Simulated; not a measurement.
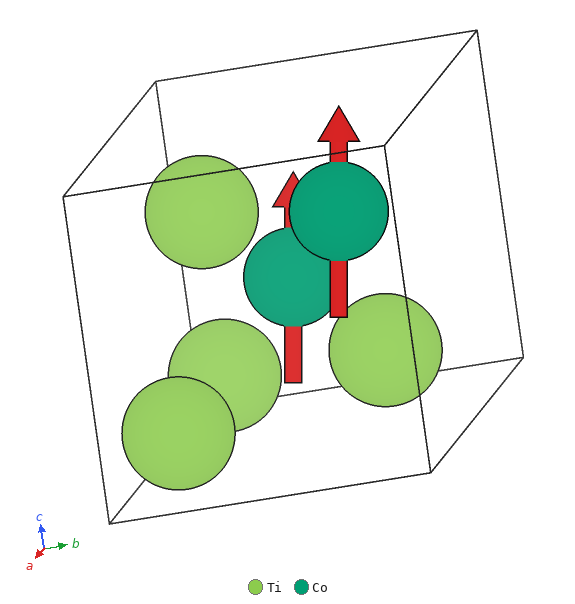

Drawn in the spheres-only manner and seen slightly off an axis. Thin lines show the simulation cell, with boundary atoms drawn in all their periodic places. Arrows are the site magnetic moments above 0.25 μB; longer means larger, and red and blue are up and down (without spin-orbit coupling the axis itself is arbitrary).

This is the state reached for Ti2Co. The numbers come from DFT PBEsol, scalar-relativistic, plane waves, PAW, using a kinetic-energy cutoff of 420 eV, k-grid 8×8×8, Gaussian smearing of 0.05 eV, collinear spins.

Read the magnetic state from the picture.

Answer. Ferromagnetic (within this cell). Site moments: 2 Co +0.6 μB. The net spin moment of the whole cell is 1.3 μB.

The initial geometry was a structure as deposited in the Crystallography Open Database. Earlier steps of the study, as a rule a relaxation of our own, may have changed the cell and positions, so they can lie some per cent off the listed ones. A calculation with the program used it as input.

At this level of theory the run's own cell isn't at rest (compressed, at 12 GPa), so its distances can differ from those at equilibrium, the more so the softer the solid, and its magnetic state may change on relaxation.

Cost: the PBEsol single point behind this (6 atoms in its input) needed 11 s (wall time) on 4 threads of Arm Neoverse V1, with a peak memory of 0.56 GiB. Command: `dft run input.yaml --threads 4 --pin off --max-ram 7168MiB --backend cpu --events-out ev --progress --plain --runs-dir out`. The host was shared, so the time is rough. The program was a development build.
